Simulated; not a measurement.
# Ge: what the fields show

The calculation's input:

```
crystal:
  lattice:
    - [0.0, 2.82891, 2.82891]
    - [2.82891, 0.0, 2.82891]
    - [2.82891, 2.82891, 0.0]
  atoms:
    - { symbol: Ge, position: [0.5, 0.5, 0.5] }
    - { symbol: Ge, position: [0.75, 0.75, 0.75] }
scf:
  occupations: { method: gaussian, width: 0.005 }
output:
  forces: false
  stress: false
  eigenvalues: true
  eigenstates:
    kpoints:
      - [0.0, 0.0, 0.0]
      - [0.125, 0.125, 0.125]
      - [0.25, 0.25, 0.25]
      - [0.375, 0.375, 0.375]
      - [0.5, 0.5, 0.5]
      - [0.0, 0.0, 0.0]
      - [0.0625, 0.0, 0.0625]
      - [0.125, 0.0, 0.125]
      - [0.1875, 0.0, 0.1875]
      - [0.25, 0.0, 0.25]
      - [0.3125, 0.0, 0.3125]
      - [0.375, 0.0, 0.375]
      - [0.4375, 0.0, 0.4375]
      - [0.5, 0, 0.5]
    e_range: [-2, 3]
  write_density: true
  write_potential: true
  elf: true
  volumetric_format: npy
kpoints:
  mp_grid: { grid: [12, 12, 12] }
hamiltonian:
  xc: pbe
magnetization:
  noncollinear: true
  spin_orbit: true
```

Launched as:

```sh
dft run input.yaml --threads 8 --pin off --max-ram 49152MiB --backend cpu --events-out ev --progress --plain --runs-dir out
```

Below, planes, directions and counts refer to the conventional cell (a = 5.66 Å, b = 5.66 Å, c = 5.66 Å, α = 90.00°, β = 90.00°, γ = 90.00°).

Space group Fd-3m.

Theory: DFT PBE, spin-orbit coupling, plane waves, PAW.

In a PAW calculation such maps are meaningful between the atoms, not at the nuclei.

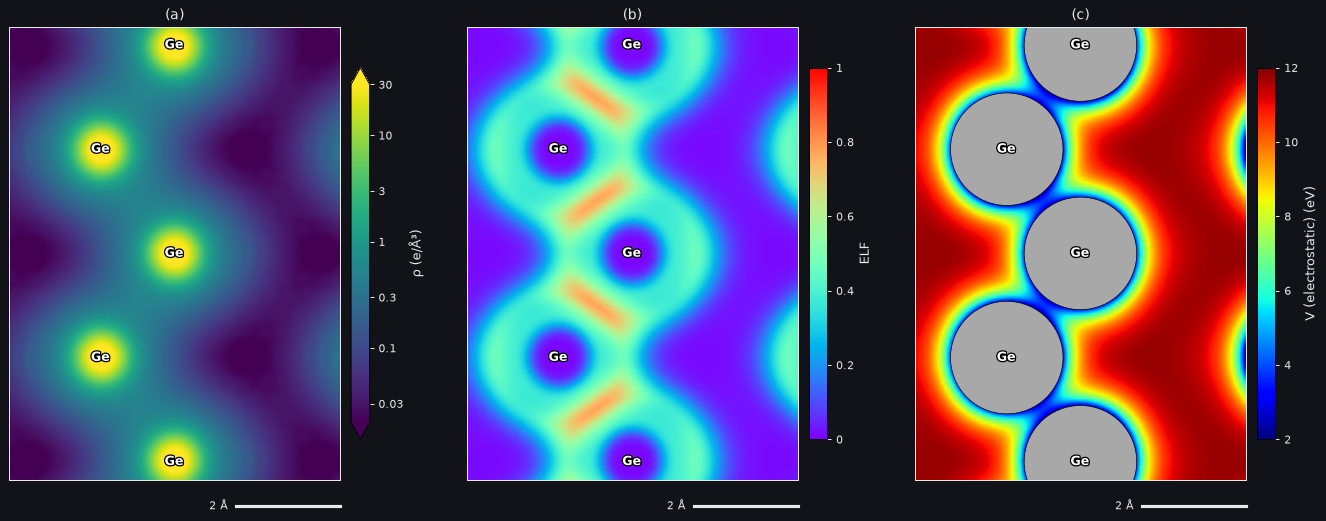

Figure 1. (a) valence electron density; (b) ELF; (c) electrostatic potential (local pseudopotential plus Hartree) felt by an electron on the (110) plane of the conventional cell. Grey discs cover the atomic cores in the potential map.

> What does the map show?

- Atoms in the plane: Ge.
- Ge–Ge (2.45 Å): ρ is about 0.51 e/Å³ halfway; the ELF peaks at about 0.75 between the atoms.
- Between the atoms the lowest density in this plane is 0.02 e/Å³.
- Outside the cores the potential energy rises away from the atoms and is highest about 2.4 Å from the nearest atoms; its zero is arbitrary.

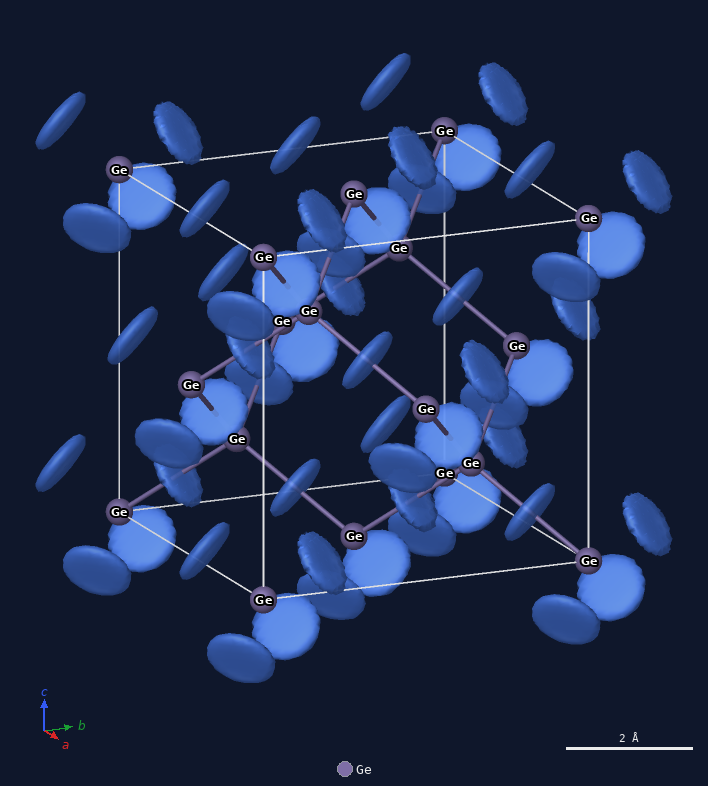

Figure 2. Isosurface of the ELF at 0.7 (blue), seen slightly off an axis. Only the valence region is drawn (cores and ρ < 0.01 e/Å³ removed). Sticks mark near contacts.

> Where are the electrons localised?

The ELF exceeds this value in 16 regions between bonded Ge–Ge atoms, counted in one cell of 8 atoms. Any copies at cell faces, edges or corners count once.

> Does the calculation make it a metal, or give it a gap?

It is gapless in this calculation (a metal or semimetal).

Run time: the PBE single point with spin-orbit coupling behind this (2 atoms in its input) needed 4.6 s on 8 threads of Arm Neoverse V1, with a peak memory of 0.67 GiB. The host was shared with other jobs. The program was a development build.
